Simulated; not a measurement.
Single-point calculation of GdYH₄ (part 1 of 2)

System: GdYH₄ (24 atoms in the cell).
Method: DFT PBEsol, scalar-relativistic, plane waves, PAW, spin-polarised.

The structure derives from a Materials Project entry. It belongs to a series of runs on one base structure; here: all 4 sites taken by Gd. Figures and captions count atoms from 1; the log counts them from 0 in places.

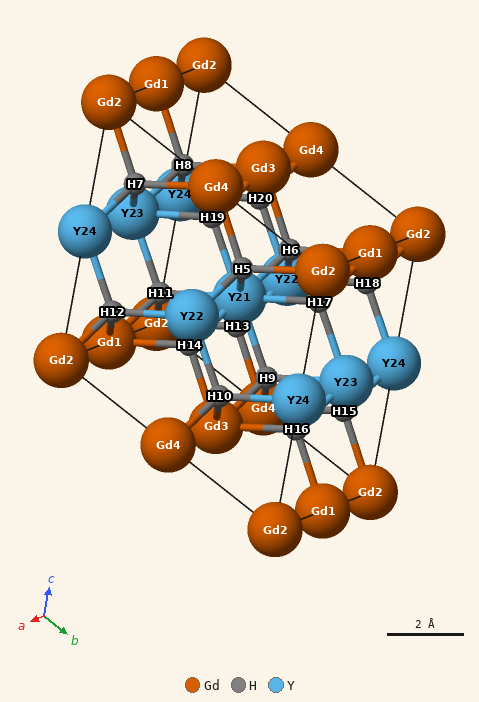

The input geometry (ball-and-stick view of the cell of the calculation, seen slightly off an axis; atoms are numbered from 1 in the order of the input). An atom can appear more than once, as a periodic image.

**Key numbers**

| quantity | value |
| --- | --- |
| outcome | converged |
| space group (tolerance 0.01 Å) | P4/mmm (123) |
| electrons treated | 132 |
| free energy | −52360.3076 eV |
| Fermi energy | 10.534 eV |
| gap on the k-point mesh | none (metallic) |
| net moment of the cell | 28.33 μB |
| integrated absolute moment | 28.74 μB |
| pressure | 0.01 GPa |
| largest force (length of the vector) | 0.001 eV/Å |
| hardware | 8 threads of Intel Xeon @ 2.50GHz (Skylake/Cascade Lake), 32 GiB of memory available, shared host |
| wall time | 14 s (CPU time 99 s) |
| peak memory | 1.9 GiB |

**Remarks**

The electronic state found may not be the lowest one.

**The input**
```yaml
crystal:
  lattice:
    - [0.0, -7.3256914777, 0.0]
    - [7.3256914777, 0.0, 0.0]
    - [-3.6628457389, 3.6628457389, 5.2205188946]
  atoms:
    - { symbol: Gd, position: [0.5, 0.0, 0.0], spin: 7.46 }
    - { symbol: Gd, position: [0.0, 0.0, 0.0], spin: 7.46 }
    - { symbol: Gd, position: [0.5, 0.5, 0.0], spin: 7.46 }
    - { symbol: Gd, position: [0.0, 0.5, 0.0], spin: 7.46 }
    - { symbol: H, position: [0.872972029, 0.622972029, 0.745944058] }
    - { symbol: H, position: [0.372972029, 0.622972029, 0.745944058] }
    - { symbol: H, position: [0.872972029, 0.122972029, 0.745944058] }
    - { symbol: H, position: [0.372972029, 0.122972029, 0.745944058] }
    - { symbol: H, position: [0.377027971, 0.627027971, 0.254055942] }
    - { symbol: H, position: [0.877027971, 0.627027971, 0.254055942] }
    - { symbol: H, position: [0.377027971, 0.127027971, 0.254055942] }
    - { symbol: H, position: [0.877027971, 0.127027971, 0.254055942] }
    - { symbol: H, position: [0.127027971, 0.377027971, 0.254055942] }
    - { symbol: H, position: [0.627027971, 0.377027971, 0.254055942] }
    - { symbol: H, position: [0.127027971, 0.877027971, 0.254055942] }
    - { symbol: H, position: [0.627027971, 0.877027971, 0.254055942] }
    - { symbol: H, position: [0.622972029, 0.872972029, 0.745944058] }
    - { symbol: H, position: [0.122972029, 0.872972029, 0.745944058] }
    - { symbol: H, position: [0.622972029, 0.372972029, 0.745944058] }
    - { symbol: H, position: [0.122972029, 0.372972029, 0.745944058] }
    - { symbol: "Y", position: [0.5, 0.5, 0.5] }
    - { symbol: "Y", position: [1.0, 0.5, 0.5] }
    - { symbol: "Y", position: [0.5, 0.0, 0.5] }
    - { symbol: "Y", position: [1.0, 0.0, 0.5] }
basis:
  ecutwfc: 420
kpoints:
  mp_grid: { grid: [4, 4, 4] }
hamiltonian:
  xc: pbesol
scf:
  occupations: { method: gaussian, width: 0.05 }
  lower_state_search: "off"
output:
  forces: true
  stress: true
  eigenvalues: true
  populations: true
  hubbard: { sites: [{ species: Gd, l: f }] }
magnetization:
  spin_polarized: true
```

Command:
```bash
dft run input.yaml --threads 8 --pin off --max-ram 14336MiB --backend cpu --events-out ev --progress --plain --runs-dir out
```

**What the program printed**
```
Gd: projections on atomic orbitals take those of the free atom [Kr 4d10] 4f7 5s2 5p6 5d1 6s2, of charge +0.00 (hamiltonian.pseudopotentials.projection_atoms); the dataset's partial waves leave at most 2.5e-4 of an orbital's norm unspanned inside its sphere
Engine: dft, x86_64-unknown-linux-gnu
Pseudopotentials: kind: paw
Pseudopotential: Gd, paw, valence charge 18, recommended cutoff 420 eV (normal), Gd.paw
Pseudopotential: H, paw, valence charge 1, recommended cutoff 420 eV (normal), H.paw
Pseudopotential: Y, paw, valence charge 11, recommended cutoff 420 eV (normal), Y.paw
Functional definition: PBEsol
  exchange = pbesol_x
  correlation = pbesol_c
Crystal: 24 atoms, lattice volume = 280.163 Å³
Basis set: ecut = 420 eV, 5561 PW (Γ), exchange–correlation on 100×100×100 points (8 copies of the dense FFT grid, shifted against one another)
Bands: 105, of which v1, the nominal top of the filled ones, is band 66 counted from 1 (65 counted from 0)
Symmetry: 64 space group operations
Space group: P4/mmm (ITA 123), of the structure as read, at distance tolerance 6.5e-5 Å
Magnetic group: BNS 123.339 (UNI 999), of the structure as read, at distance tolerance 6.5e-5 Å
k-points: 13 of 64
Non-local potential: Gd, projectors of the file, l = 0: 3, l = 1: 2, l = 2: 2, l = 3: 3
Non-local potential: H, projectors of the file, l = 0: 2, l = 1: 1
Non-local potential: Y, projectors of the file, l = 0: 3, l = 1: 2, l = 2: 2, l = 3: 1
PAW form: soft (Blöchl's): semilocal exchange-correlation on the pseudo side does not see the compensation charge
PAW frozen core: Gd, regenerated for the run's functional, and the local potential with it (the file was generated under x = pbe(κ = 0.804, μ = 0.2195149727645171), c = pbe(β = 0.06672455060314922))
PAW frozen core: Y, regenerated for the run's functional, and the local potential with it (the file was generated under x = pbe(κ = 0.804, μ = 0.2195149727645171), c = pbe(β = 0.06672455060314922))
PAW one-centre angular grid: Gd, 590 points (default); XC on 64 Gauss nodes
PAW one-centre angular grid: H, 110 points (default); XC on 64 Gauss nodes
PAW one-centre angular grid: Y, 590 points (default); XC on 64 Gauss nodes
Initial density: superposition of atomic densities (chi_scale 0.1, normalization cell, long waves kept (reshape's long-wave potential 0.01 eV rms))
Starting moments: Σ|m| = 29.84 μB on 4 of 24 sites
Initial wavefunctions: pseudopotential atomic-orbital guess
Functional: x = pbesol(κ = 0.804, μ = 0.12345679012345678), c = pbesol(β = 0.046)
SCF iter   1: F=—  HF=-52360.026874 eV  |F-HF|=—  |Δ(HF+E_count)|=         —  Δρ=2.04e-1 (↑1.16e-1 ↓2.04e-1)  dr2=4.00e1  dr2_m=6.17e1  M=29.173 μB ∫|m|=29.588 μB  β_m=0.89  ethr=3.10e-3  ⟨swp⟩=6.2  Hψ=11181  notcnv=0  defer=22
Mixer restart at iter 1: flushing history
preconditioner: auto → Resta (q_TF=auto, 2.407 Å⁻¹)  ε∞=4.2  [insulator: Δε(μ)=0.061 eV  Ē_g=13.437 eV  σ=0.050 eV  W_gap=0.56  n_scr=58 (ndim 8)  ℏωp=23.9 eV  f_vac=0.000  D(μ)=7.99/eV (n_scr^D=58)  ε∞_Penn≈4.2]
spin=Collinear: Resta preconditioning applied to the charge; magnetization (m = ρ↑ − ρ↓) channel mixes plain (no charge-response kernel on spin).
SCF iter   2: F=—  HF=-52346.525653 eV  |F-HF|=—  |Δ(HF+E_count)|=    1.35e1  Δρ=5.25e-2 (↑4.00e-2 ↓5.25e-2)  dr2=7.38e0  dr2_m=3.99e0  M=28.972 μB ∫|m|=29.381 μB  β_m=1.00  ethr=3.10e-3  ⟨swp⟩=3.8  Hψ=6818  notcnv=0  defer=517
preconditioner: auto → Kerker (q_TF=auto, 2.407 Å⁻¹)  [metal: Δε(μ)=0.024 eV  Ē_g=13.322 eV  σ=0.050 eV  W_gap=0.26  n_scr=58 (ndim 8)  ℏωp=23.9 eV  f_vac=0.000  D(μ)=12.75/eV (n_scr^D=112)]
spin=Collinear: Kerker preconditioning applied to the charge; magnetization (m = ρ↑ − ρ↓) channel mixes plain (no charge-response kernel on spin).
SCF iter   3: F=—  HF=-52348.674682 eV  |F-HF|=—  |Δ(HF+E_count)|=    2.15e0  Δρ=1.91e-2 (↑1.54e-2 ↓1.91e-2)  dr2=3.53e0  dr2_m=4.28e-2  M=28.946 μB ∫|m|=29.278 μB  β_m=1.00  ethr=3.10e-3  ⟨swp⟩=2.7  Hψ=3912  notcnv=0  defer=529
SCF iter   4: F=—  HF=-52353.580269 eV  |F-HF|=—  |Δ(HF+E_count)|=    4.91e0  Δρ=1.12e-2 (↑4.46e-3 ↓1.12e-2)  dr2=4.76e-1  dr2_m=8.25e-2  M=28.057 μB ∫|m|=28.481 μB  β_m=0.30  ethr=2.67e-3  ⟨swp⟩=2.9  Hψ=5263  notcnv=0  defer=537
SCF iter   5: F=—  HF=-52357.087611 eV  |F-HF|=—  |Δ(HF+E_count)|=    3.51e0  Δρ=3.70e-3 (↑3.44e-3 ↓3.70e-3)  dr2=3.78e-2  dr2_m=1.78e-2  M=28.494 μB ∫|m|=28.858 μB  β_m=1.00  ethr=3.60e-4  ⟨swp⟩=2.8  Hψ=4895  notcnv=0  defer=540
SCF iter   6: F=—  HF=-52358.699561 eV  |F-HF|=—  |Δ(HF+E_count)|=    1.61e0  Δρ=2.36e-3 (↑1.05e-3 ↓2.36e-3)  dr2=1.55e-2  dr2_m=3.67e-3  M=28.172 μB ∫|m|=28.600 μB  β_m=0.30  ethr=2.86e-5  ⟨swp⟩=2.0  Hψ=4313  notcnv=0  defer=540
SCF iter   7: F=—  HF=-52359.509847 eV  |F-HF|=—  |Δ(HF+E_count)|=   8.10e-1  Δρ=2.30e-3 (↑1.38e-3 ↓2.30e-3)  dr2=4.46e-2  dr2_m=2.23e-3  M=28.385 μB ∫|m|=28.772 μB  β_m=1.00  ethr=1.17e-5  ⟨swp⟩=2.7  Hψ=5064  notcnv=0  defer=538
SCF iter   8: F=—  HF=-52359.897226 eV  |F-HF|=—  |Δ(HF+E_count)|=   3.87e-1  Δρ=1.40e-3 (↑1.35e-3 ↓1.40e-3)  dr2=2.14e-2  dr2_m=6.52e-5  M=28.380 μB ∫|m|=28.773 μB  β_m=1.00  ethr=1.17e-5  ⟨swp⟩=2.2  Hψ=4382  notcnv=0  defer=536
SCF iter   9: F=—  HF=-52360.100274 eV  |F-HF|=—  |Δ(HF+E_count)|=   2.03e-1  Δρ=8.34e-4 (↑8.34e-4 ↓5.31e-4)  dr2=4.99e-3  dr2_m=1.08e-4  M=28.335 μB ∫|m|=28.741 μB  β_m=0.30  ethr=1.17e-5  ⟨swp⟩=2.0  Hψ=3678  notcnv=0  defer=536
Mixer restart at iter 9: flushing history
spin-set hold released at iteration 9 (site moments contracting): the magnetisation degrees of freedom join the quasi-Newton model from the next iteration; the mixer history was flushed
SCF iter  10: F=—  HF=-52360.203880 eV  |F-HF|=—  |Δ(HF+E_count)|=   1.04e-1  Δρ=5.79e-4 (↑5.79e-4 ↓3.53e-4)  dr2=2.26e-3  dr2_m=1.02e-4  M=28.331 μB ∫|m|=28.736 μB  β_m=0.65  ethr=3.78e-6  ⟨swp⟩=2.0  Hψ=4187  notcnv=0  defer=536
SCF iter  11: F=—  HF=-52360.309236 eV  |F-HF|=—  |Δ(HF+E_count)|=   1.05e-1  Δρ=8.28e-4 (↑5.40e-4 ↓8.28e-4)  dr2=5.40e-3  dr2_m=1.28e-4  M=28.381 μB ∫|m|=28.773 μB  β_m=0.53  ethr=1.72e-6  ⟨swp⟩=2.5  Hψ=4480  notcnv=0  defer=536
SCF iter  12: F=—  HF=-52360.307848 eV  |F-HF|=—  |Δ(HF+E_count)|=   1.39e-3  Δρ=1.29e-4 (↑1.01e-4 ↓1.29e-4)  dr2=1.10e-4  dr2_m=1.74e-5  M=28.343 μB ∫|m|=28.744 μB  β_m=0.70  ethr=1.72e-6  ⟨swp⟩=2.1  Hψ=4298  notcnv=0  defer=536
SCF iter  13: F=—  HF=-52360.307757 eV  |F-HF|=—  |Δ(HF+E_count)|=   9.08e-5  Δρ=6.84e-5 (↑6.84e-5 ↓5.30e-5)  dr2=3.62e-5  dr2_m=4.31e-6  M=28.344 μB ∫|m|=28.744 μB  β_m=0.78  ethr=8.36e-8  ⟨swp⟩=1.9  Hψ=3267  notcnv=0  defer=535
SCF iter  14: F=—  HF=-52360.307583 eV  |F-HF|=—  |Δ(HF+E_count)|=   1.74e-4  Δρ=5.09e-5 (↑1.61e-5 ↓5.09e-5)  dr2=5.55e-6  dr2_m=2.07e-6  M=28.337 μB ∫|m|=28.740 μB  β_m=0.89  ethr=2.74e-8  ⟨swp⟩=2.1  Hψ=4031  notcnv=0  defer=534
SCF iter  15: F=—  HF=-52360.307587 eV  |F-HF|=—  |Δ(HF+E_count)|=   3.56e-6  Δρ=9.61e-6 (↑6.77e-6 ↓9.61e-6)  dr2=2.47e-7  dr2_m=1.12e-7  M=28.332 μB ∫|m|=28.737 μB  β_m=0.95  ethr=4.20e-9  ⟨swp⟩=2.0  Hψ=3875  notcnv=0  defer=534
SCF iter  16: F=-52360.307588 eV  HF=-52360.307587 eV  |F-HF|=1.58e-7  |Δ(HF+E_count)|=   4.57e-7  Δρ=5.06e-6 (↑4.45e-6 ↓5.06e-6)  dr2=2.66e-8  dr2_m=5.45e-8  M=28.330 μB ∫|m|=28.735 μB  ethr=7.58e-11  ⟨swp⟩=13.6  Hψ=15408  notcnv=0
SCF 1 converged in 16 iterations: F = -52360.307588 eV  dr2 = 2.66e-8
  greatest PAW one-centre occupation: 0.998 electrons in one spin orbital (limit 2), on the Gd atom at site 3 (counted from 0), in its partial waves of l = 0
```

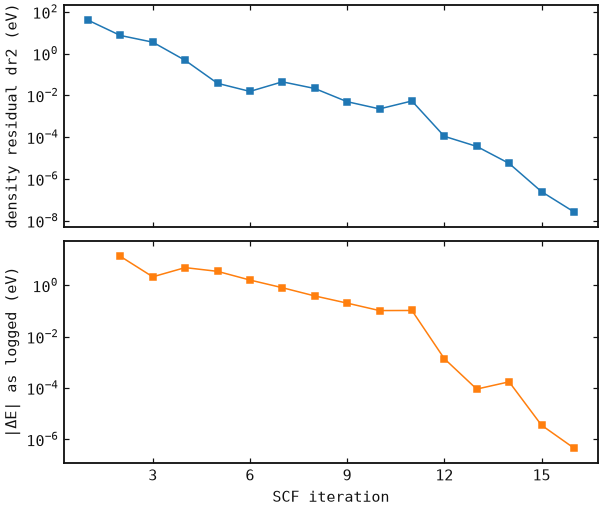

Convergence of the self-consistent field: density residual dr2 and size of the energy change against the SCF iteration. The residual falls unevenly and jumps up by a factor of two or more 2 times on the way down.

```
SCF converged after 16 iterations
Magnetization: 28.3300 μB (80.1650 up, 51.8350 down)
Absolute magnetization: 28.7360 μB (∫|ρ↑−ρ↓|, with the PAW one-centre terms)
Spin contamination: 0.1531 ħ² per cell (⟨S²⟩ above its minimum at these occupations)
Per-site moments (μB) at R_I (Å): [(6.78327429690534, 0.9327601573392473), (6.78327429690534, 0.9327601573392473), (6.7832742969053434, 0.9327601573392474), (6.78327429690534, 0.9327601573392473), (-6.55452479235162e-5, 0.9226225965798784), (-6.554524792347118e-5, 0.9226225965798787), (-6.55452479234447e-5, 0.9226225965798784), (-6.554524792337757e-5, 0.9226225965798787), (-6.554524792246562e-5, 0.9226225965798784), (-6.554524792246736e-5, 0.9226225965798784), (-6.554524792251276e-5, 0.9226225965798787), (-6.554524792259619e-5, 0.9226225965798787), (-6.554524792284578e-5, 0.9226225965798787), (-6.554524792299437e-5, 0.9226225965798784), (-6.554524792318016e-5, 0.9226225965798787), (-6.554524792323653e-5, 0.9226225965798784), (-6.554524792289777e-5, 0.9226225965798784), (-6.554524792293915e-5, 0.9226225965798784), (-6.554524792298506e-5, 0.9226225965798787), (-6.554524792287446e-5, 0.9226225965798787), (-0.0017431984041116906, 0.9226225965798784), (-0.001743198404111751, 0.9226225965798784), (-0.0017431984041116587, 0.9226225965798784), (-0.0017431984041117194, 0.9226225965798784)]
Free energy (F): -52360.307588 eV
Harris-Foulkes:  -52360.307587 eV  (|F-HF|=1.58e-7)
Internal energy: -52360.289547 eV  (E = F + TS)
E sigma→0 (E₀):  -52360.298567 eV
Entropy (-TS):   -0.018040 eV (-0.752 meV/atom)
Fermi energy:    10.533704 eV
--- Per-component energies (eV) ---
  E_band       = -612.299671
  E_kinetic    = 3065.756821
  E_local      = -11427.323606  (includes V_loc(G=0)·N_el)
  E_nonlocal   = 1389.268544
  E_hartree    = 4505.885448
  E_xc         = -1767.163418
  E_vxc        = -2002.959212  (∫ρ·V_xc dr)
  E_paw        = -36487.083657  (= ΣΔE_a)
  E_vpaw       = -648.799727  (= ΣTr[D̂ρ^β])
  E_aug_tail   = -0.018498  (compensation charges beyond the density's cutoff)
  E_ewald      = -11642.850955
  E_core_change = 3.239774  (= ΣΔE_core)
  E_smearing   = -0.018040  (= −TS)
  E_closure    = 0.000000  (closes the sum)
  Σ components = -52360.307588   (vs F -52360.307588, Δ=0.00e0)
```
